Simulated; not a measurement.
# LaNbO4 (I4_1/a): the host for defect calculations

Aim: the runs on the perfect crystal LaNbO4 (I4_1/a) that a defect calculation needs first.

Calculated with an electronic-structure code; plane-wave PAW DFT, LDA; relaxation of the host's cell and atoms, in the first sound run; inputs show where later runs differ.

### 1. The structure

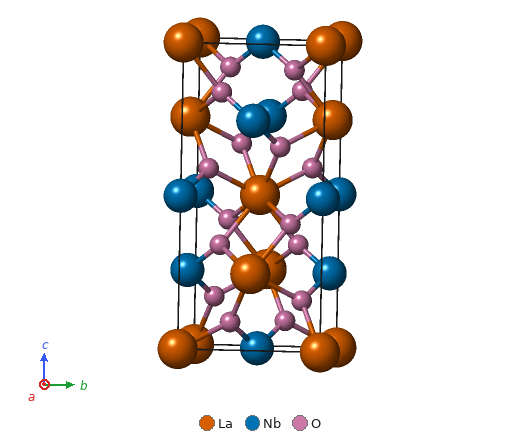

The starting structure, seen slightly off an axis (lanthanum orange, niobium blue, oxygen pink). This picture shows the conventional cell, with its axes. Some periodic images of atoms are drawn too.

### 2. Host cell relaxation

Cell and atoms are relaxed together, until forces and stress fall under their thresholds.

cell/input.yaml

```yaml
crystal:
  lattice:
    - [-2.7101545, 2.7101545, 5.802917]
    - [2.7101545, -2.7101545, 5.802917]
    - [2.7101545, 2.7101545, -5.802917]
  atoms:
    - { symbol: La, position: [0.0, 0.0, 0.0] }
    - { symbol: La, position: [0.75, 0.25, 0.5] }
    - { symbol: Nb, position: [0.5, 0.5, 0.0] }
    - { symbol: Nb, position: [0.25, 0.75, 0.5] }
    - { symbol: O, position: [0.65626226, 0.57728099, 0.4086659] }
    - { symbol: O, position: [0.32728099, 0.41861509, 0.42101873] }
    - { symbol: O, position: [0.99759636, 0.90626226, 0.57898127] }
    - { symbol: O, position: [0.16861509, 0.24759636, 0.5913341] }
    - { symbol: O, position: [0.58138491, 0.00240364, 0.9086659] }
    - { symbol: O, position: [0.75240364, 0.34373774, 0.92101873] }
    - { symbol: O, position: [0.42271901, 0.83138491, 0.07898127] }
    - { symbol: O, position: [0.09373774, 0.67271901, 0.0913341] }
basis:
  ecutwfc: 420
  xc_grid: 2
hamiltonian:
  xc: lda
kpoints:
  mp_grid: { grid: [7, 7, 7] }
scf:
  occupations: { method: fixed }
  max_iter: 100
relax:
  f_tol: 0.005
  max_steps: 60
  cell: {}
output:
  forces: true
  stress: true
checkpoint:
  write: "../cell.run"
  compress: false
  write_wavefunctions: false
  write_every: 100000
```

Launch:

```console
$ dft run input.yaml --threads 4 --pin off --max-ram 7536MiB --backend cpu --events-out ev --progress --plain --runs-dir out
```

Numbers of over 12 decimals in the logs are rounded to 6 here.

Output:

```text
[... repeated set-up lines and file paths are left out, and long positions are rounded to six places ...]
Engine: dft, x86_64-unknown-linux-gnu
Pseudopotentials: kind: paw
Pseudopotential: La, paw, valence charge 11, recommended cutoff 420 eV (normal), La.paw
Pseudopotential: Nb, paw, valence charge 13, recommended cutoff 420 eV (normal), Nb.paw
Pseudopotential: O, paw, valence charge 6, recommended cutoff 420 eV (normal), O.paw
Functional definition: SPW92
  exchange = slater_x
  correlation = pw_c
Crystal: 12 atoms, lattice volume = 170.488 Å³
Basis set: ecut = 420 eV, 3355 PW (Γ), exchange–correlation on 96×96×96 points (8 copies of the dense FFT grid, shifted against one another)
Bands: 60, of which v1, the nominal top of the filled ones, is band 48 counted from 1 (47 counted from 0)
Symmetry: 8 space group operations
Space group: I41/a (ITA 88), of the structure as read, at distance tolerance 5.5e-5 Å
k-points: 52 of 343
Non-local potential: La, projectors of the file, l = 0: 3, l = 1: 2, l = 2: 2, l = 3: 3
Non-local potential: Nb, projectors of the file, l = 0: 3, l = 1: 2, l = 2: 2, l = 3: 1
Non-local potential: O, projectors of the file, l = 0: 2, l = 1: 2, l = 2: 1
PAW form: soft (Blöchl's): semilocal exchange-correlation on the pseudo side does not see the compensation charge
PAW frozen core: La, regenerated for the run's functional, and the local potential with it (the file was generated under x = pbe(κ = 0.804, μ = 0.219515), c = pbe(β = 0.066725))
PAW frozen core: Nb, regenerated for the run's functional, and the local potential with it (the file was generated under x = pbe(κ = 0.804, μ = 0.219515), c = pbe(β = 0.066725))
PAW frozen core: O, regenerated for the run's functional, and the local potential with it (the file was generated under x = pbe(κ = 0.804, μ = 0.219515), c = pbe(β = 0.066725))
PAW one-centre angular grid: La, 590 points (default); XC on 64 Gauss nodes
PAW one-centre angular grid: Nb, 590 points (default); XC on 64 Gauss nodes
PAW one-centre angular grid: O, 110 points (default); XC on 64 Gauss nodes
Initial density: superposition of atomic densities (neutral atoms: chi_scale 0, normalization atom), corrected by the library's trained network
Initial wavefunctions: pseudopotential atomic-orbital guess
Functional: x = slater, c = lda
SCF iter   1: F=—  HF=-25497.672649 eV  |F-HF|=—  |Δ(HF+E_count)|=         —  Δρ=1.78e-2  dr2=5.21e-1  ethr=1.77e-3  ⟨swp⟩=4.8  Hψ=10817  notcnv=0  defer=516
preconditioner: auto → Resta (q_TF=auto, 2.479 Å⁻¹)  ε∞=5.8  [insulator: Δε(μ)=3.736 eV  Ē_g=11.275 eV  n_scr=36 (ndim 8)  ℏωp=24.8 eV  f_vac=0.029  ε∞_Penn≈5.8]
SCF iter   2: F=—  HF=-25497.573912 eV  |F-HF|=—  |Δ(HF+E_count)|=   9.87e-2  Δρ=7.26e-3  dr2=6.70e-2  ethr=5.42e-4  ⟨swp⟩=2.8  Hψ=5689  notcnv=0  defer=509
SCF iter   3: F=—  HF=-25497.560900 eV  |F-HF|=—  |Δ(HF+E_count)|=   1.30e-2  Δρ=2.52e-3  dr2=7.18e-3  ethr=6.98e-5  ⟨swp⟩=3.0  Hψ=4140  notcnv=0  defer=312
automatic band count: iteration 3 solves 56 bands in place of 60: the levels show a gap, and the empty bands left out lie too high to hold charge; the band table lists the bands solved (type scf.n_extra_bands for more)
SCF iter   4: F=—  HF=-25497.559296 eV  |F-HF|=—  |Δ(HF+E_count)|=   1.60e-3  Δρ=4.35e-4  dr2=3.75e-4  ethr=7.47e-6  ⟨swp⟩=3.6  Hψ=4237  notcnv=0  defer=312
SCF iter   5: F=—  HF=-25497.559254 eV  |F-HF|=—  |Δ(HF+E_count)|=   4.21e-5  Δρ=9.10e-5  dr2=1.77e-5  ethr=3.90e-7  ⟨swp⟩=2.5  Hψ=5394  notcnv=0  defer=312
SCF iter   6: F=—  HF=-25497.559081 eV  |F-HF|=—  |Δ(HF+E_count)|=   1.73e-4  Δρ=1.65e-5  dr2=5.41e-7  ethr=1.84e-8  ⟨swp⟩=2.6  Hψ=5343  notcnv=0  defer=300
SCF iter   7: F=-25497.559082 eV  HF=-25497.559082 eV  |F-HF|=1.30e-8  |Δ(HF+E_count)|=   1.89e-7  Δρ=4.35e-6  dr2=3.61e-8  ethr=1.04e-10  ⟨swp⟩=4.3  Hψ=10860  notcnv=0
SCF 1 converged in 7 iterations: F = -25497.559082 eV  dr2 = 3.61e-8
  greatest PAW one-centre occupation: 0.997 electrons in one spin orbital (limit 2), on the Nb atom at site 3 (counted from 0), in its partial waves of l = 0
relax step   1: F+E_penalty+E_count = -25497.55908154 eV  Δ(F+E_penalty+E_count) = +0.000e0 eV  max|allowed force component| = 5.082e-1 eV/Å  Δτ_max = 0.0000 Å  P = -9.730 GPa  Ω = 170.488 Å³  (7 SCF iters, dr2 threshold 1.00e-7 eV, accepted)
[... the SCF cycles and remarks between the steps are left out from here to the last step ...]
relax step   2: F+E_penalty+E_count = -25497.57369330 eV  Δ(F+E_penalty+E_count) = -1.461e-2 eV  max|allowed force component| = 5.311e-1 eV/Å  Δτ_max = 0.0467 Å  P = +10.421 GPa  Ω = 151.115 Å³  energy of the carried Pulay correction = +9.704e-2 eV  (7 SCF iters, dr2 threshold 1.20e-6 eV, rejected (line search))
relax step   3: F+E_penalty+E_count = -25497.87582317 eV  Δ(F+E_penalty+E_count) = -3.167e-1 eV  max|allowed force component| = 6.356e-2 eV/Å  Δτ_max = 0.0302 Å  P = -1.668 GPa  Ω = 162.380 Å³  energy of the carried Pulay correction = +3.923e-2 eV  (9 SCF iters, accepted)
relax step   4: F+E_penalty+E_count = -25497.89034103 eV  Δ(F+E_penalty+E_count) = -1.452e-2 eV  max|allowed force component| = 1.128e-2 eV/Å  Δτ_max = 0.0033 Å  P = +0.165 GPa  Ω = 160.862 Å³  energy of the carried Pulay correction = +4.679e-2 eV  (5 SCF iters, dr2 threshold 1.20e-6 eV, accepted)
relax step   5: F+E_penalty+E_count = -25497.88977891 eV  Δ(F+E_penalty+E_count) = +5.621e-4 eV  max|allowed force component| = 2.903e-3 eV/Å  Δτ_max = 0.0015 Å  P = +0.027 GPa  Ω = 161.025 Å³  energy of the carried Pulay correction = +4.598e-2 eV  (5 SCF iters, dr2 threshold 1.45e-7 eV, accepted)
relax step   6: F+E_penalty+E_count = -25497.88964341 eV  Δ(F+E_penalty+E_count) = +1.355e-4 eV  max|allowed force component| = 1.242e-3 eV/Å  Δτ_max = 0.0004 Å  P = -0.007 GPa  Ω = 161.058 Å³  energy of the carried Pulay correction = +4.581e-2 eV  (4 SCF iters, dr2 threshold 2.40e-8 eV, accepted)
relax step   7: F+E_penalty+E_count = -25497.85589195 eV  Δ(F+E_penalty+E_count) = +3.375e-2 eV  max|allowed force component| = 1.549e-3 eV/Å  Δτ_max = 0.0000 Å  P = -0.390 GPa  Ω = 161.058 Å³  stress off target by 4.17e-1 GPa  SCF on the basis re-selected at this cell (its energy is not comparable with the rows above)  (6 SCF iters)
relax step   8: F+E_penalty+E_count = -25497.85904112 eV  Δ(F+E_penalty+E_count) = -3.149e-3 eV  max|allowed force component| = 3.518e-3 eV/Å  Δτ_max = 0.0052 Å  P = +0.005 GPa  Ω = 160.530 Å³  energy of the carried Pulay correction = +2.564e-3 eV  (5 SCF iters, dr2 threshold 4.35e-7 eV, accepted)
iter 1 solved again at ethr=1.09e-7 eV; its pass at ethr=3.10e-3 eV (dr2=1.05e-4 eV) is discarded
SCF iter   1: F=—  HF=-25497.856556 eV  |F-HF|=—  |Δ(HF+E_count)|=         —  Δρ=3.30e-5  dr2=4.25e-7  ethr=1.09e-7  ⟨swp⟩=3.7  Hψ=18877  notcnv=0  defer=520
SCF iter   2: F=—  HF=-25497.856643 eV  |F-HF|=—  |Δ(HF+E_count)|=   8.69e-5  Δρ=1.63e-5  dr2=1.70e-7  ethr=4.43e-10  ⟨swp⟩=2.0  Hψ=5136  notcnv=0  defer=520
SCF iter   3: F=—  HF=-25497.856643 eV  |F-HF|=—  |Δ(HF+E_count)|=   2.74e-8  Δρ=7.08e-6  dr2=7.17e-8  ethr=1.78e-10  ⟨swp⟩=2.0  Hψ=3926  notcnv=0  defer=520
SCF iter   4: F=—  HF=-25497.856643 eV  |F-HF|=—  |Δ(HF+E_count)|=   8.17e-9  Δρ=1.65e-6  dr2=6.10e-9  ethr=7.47e-11  ⟨swp⟩=2.0  Hψ=3950  notcnv=0  defer=520
SCF iter   5: F=—  HF=-25497.856643 eV  |F-HF|=—  |Δ(HF+E_count)|=  8.51e-10  Δρ=4.93e-7  dr2=3.28e-10  ethr=6.35e-12  ⟨swp⟩=2.3  Hψ=4497  notcnv=0  defer=520
SCF iter   6: F=-25497.856643 eV  HF=-25497.856643 eV  |F-HF|=0.00e0  |Δ(HF+E_count)|=  5.09e-11  Δρ=5.09e-8  dr2=3.56e-12  ethr=1.00e-12  ⟨swp⟩=4.0  Hψ=10809  notcnv=0
SCF 9 converged in 6 iterations: F = -25497.856643 eV  dr2 = 3.56e-12
relax step   9: F+E_penalty+E_count = -25497.85664307 eV  Δ(F+E_penalty+E_count) = +2.398e-3 eV  max|allowed force component| = 3.523e-3 eV/Å  Δτ_max = 0.0000 Å  P = -0.010 GPa  Ω = 160.530 Å³  stress off target by 2.87e-2 GPa  SCF on the basis re-selected at this cell (its energy is not comparable with the rows above)  (6 SCF iters)
basis re-selected at this cell: Δ(F+E_penalty+E_count) = +2.398e-3 eV, ΔP = -0.015 GPa vs the last step (what re-selecting the basis moved, of the pressure what is left beyond the Pulay correction that the steps carried, after the strain that the cell walked [...]
SCF converged after 6 iterations
Free energy (F): -25497.856643 eV
Harris-Foulkes:  -25497.856643 eV  (|F-HF|=0.00e0)
Internal energy: -25497.856643 eV  (E = F + TS)
E sigma→0 (E₀):  -25497.856643 eV
Fermi energy:    9.037853 eV
--- Per-component energies (eV) ---
  E_band       = -331.687899
  E_kinetic    = 2575.346339
  E_local      = -5251.289787  (includes V_loc(G=0)·N_el)
  E_nonlocal   = 840.977070
  E_hartree    = 1811.872405
  E_xc         = -1209.046512
  E_vxc        = -1470.308407  (∫ρ·V_xc dr)
  E_paw        = -17594.452285  (= ΣΔE_a)
  E_vpaw       = -650.177902  (= ΣTr[D̂ρ^β])
  E_aug_tail   = 0.019985  (compensation charges beyond the density's cutoff)
  E_ewald      = -6673.556052
  E_core_change = 2.272193  (= ΣΔE_core)
  E_smearing   = -0.000000  (= −TS)
  E_closure    = -0.000000  (closes the sum)
  Σ components = -25497.856643   (vs F -25497.856643, Δ=0.00e0)
--- Forces (eV/Å), atoms counted from 1 ---
  atom   1  La    -0.00000000     0.00000000     0.00000000
  atom   2  La     0.00000000     0.00000000    -0.00000000
  atom   3  Nb     0.00000000     0.00000000     0.00000000
  atom   4  Nb     0.00000000    -0.00000000    -0.00000000
  atom   5  O     -0.00122304     0.00352297     0.00039060
  atom   6  O     -0.00352297    -0.00122304     0.00039060
  atom   7  O      0.00352297     0.00122304     0.00039060
  atom   8  O      0.00122304    -0.00352297     0.00039060
  atom   9  O     -0.00122304     0.00352297    -0.00039060
  atom  10  O     -0.00352297    -0.00122304    -0.00039060
  atom  11  O      0.00352297     0.00122304    -0.00039060
  atom  12  O      0.00122304    -0.00352297    -0.00039060
  max |Σ_I F_I| component: 1.30e-18 eV/Å
--- Stress (GPa, compression-positive) ---
       -0.001262       0.000000       0.000000
       -0.000000      -0.001262      -0.000000
        0.000000      -0.000000      -0.028685
  P = ⅓ Tr σ = -0.0104 GPa (-0.104 kbar)
--- Relaxed structure (7 steps of the walk, 6 accepted, 2 SCFs on fresh bases) ---
  F+E_penalty+E_count = -25497.85664307 eV   max|allowed force component| = 3.523e-3 eV/Å   (the final SCF, on the basis selected at the relaxed cell)
  cell:  # Å, volume = 160.5304 Å³
    - [-2.663413, 2.663413, 5.657443]
    - [2.663413, -2.663413, 5.657443]
    - [2.663413, 2.663413, -5.657443]
  atoms:
    - { symbol: La, position: [0, 0, 0] }
    - { symbol: La, position: [0.75, 0.25, 0.500000] }
    - { symbol: Nb, position: [0.5, 0.5, 0] }
    - { symbol: Nb, position: [0.25, 0.75, 0.500000] }
    - { symbol: O, position: [0.651575, 0.580347, 0.409439] }
    - { symbol: O, position: [0.330347, 0.420908, 0.428772] }
    - { symbol: O, position: [0.992136, 0.901575, 0.571228] }
    - { symbol: O, position: [0.170908, 0.242136, 0.590561] }
    - { symbol: O, position: [0.579092, 0.007864, 0.909439] }
    - { symbol: O, position: [0.757864, 0.348425, 0.928772] }
    - { symbol: O, position: [0.419653, 0.829092, 0.071228] }
    - { symbol: O, position: [0.098425, 0.669653, 0.090561] }
```

Wall time 70 s (4 threads of Intel Xeon Platinum 8259CL at 2.50GHz (Skylake/Cascade Lake), shared host); peak memory 1.1 GiB; 4.2 min of CPU time.

Step by step:

| step | energy less that of the first step (eV) | largest force component (eV/Å) | pressure (GPa) | volume (Å³) |
| --- | --- | --- | --- | --- |
| 1 | 0.0000 | 0.5082 | -9.73 | 170.49 |
| 2 | -0.0146 | 0.5311 | 10.42 | 151.11 |
| 3 | -0.3167 | 0.0636 | -1.67 | 162.38 |
| 4 | -0.3313 | 0.0113 | 0.16 | 160.86 |
| 5 | -0.3307 | 0.0029 | 0.03 | 161.02 |
| 6 | -0.3306 | 0.0012 | -0.01 | 161.06 |
| 7 | -0.2968 | 0.0015 | -0.39 | 161.06 |
| 8 | -0.3000 | 0.0035 | 0.00 | 160.53 |
| 9* | -0.2976 | 0.0035 | -0.01 | 160.53 |

Relaxation steps marked * repeat the geometry before them on a plane-wave basis chosen anew for their cell, so energy and pressure can jump there. The log counts 2 steps on a newly chosen plane-wave basis, not all of them marked here; energy and pressure can jump at such steps. Relaxation step 2 was tried and not accepted.

The run keeps the 8 symmetry operations that it works with, so distortions that break them were not tested.

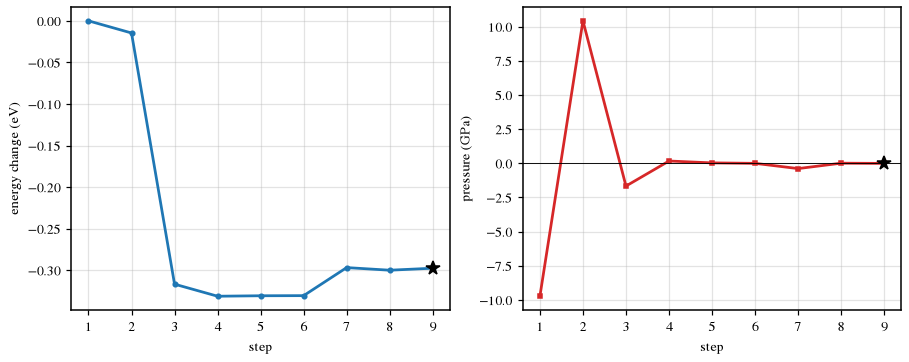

Energy and pressure along the relaxation. Stars mark steps on a basis chosen anew.

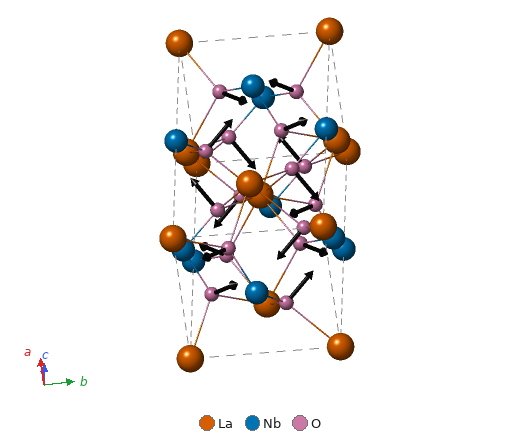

Displacements in the relaxation, exaggerated, measured against the changing cell; the longest in the cell stands for 0.03 Å. Some periodic images of atoms are drawn too.

| conventional cell, symmetrised | before | after | change |
| --- | --- | --- | --- |
| a (Å) | 5.420 | 5.327 | -1.7 % |
| b (Å) | 5.420 | 5.327 | -1.7 % |
| c (Å) | 11.606 | 11.315 | -2.5 % |
| volume (Å³/atom) | 14.21 | 13.38 | -5.8 % |

The atoms that moved most (Å, as changes of fractional coordinates times the final cell):

| atom | dx | dy | dz | length |
| --- | --- | --- | --- | --- |
| O7 | -0.019 | -0.023 | -0.014 | 0.032 |
| O8 | -0.023 | 0.019 | -0.014 | 0.032 |
| O5 | 0.023 | -0.019 | -0.014 | 0.032 |
| O10 | 0.019 | 0.023 | 0.014 | 0.032 |
| O12 | -0.023 | 0.019 | 0.014 | 0.032 |
| O6 | 0.019 | 0.023 | -0.014 | 0.032 |
| O11 | -0.019 | -0.023 | 0.014 | 0.032 |
| O9 | 0.023 | -0.019 | 0.014 | 0.032 |

Numbers from this step:

- pressure: -0.01040 GPa

The relaxation ends with a largest force component of 0.0035 eV/Å and a pressure of -0.01 GPa.

(Continued in part 2 of 4.)

[Logs are printed without paths, hosts, clocks, repeated set-up lines and the standing remarks that a program may print on its own settings, such as how far it seeks lower states.]

[Hosts, paths, dates, database ids (printed as entryN), source tags and the programs' standing remarks are cut or masked in the printed files.]

[Runs of the host that timed out are not shown.]

[For some hosts the program warned that the k-mesh of the response run may be too coarse for force constants and the static dielectric constant; such warnings are not always shown.]
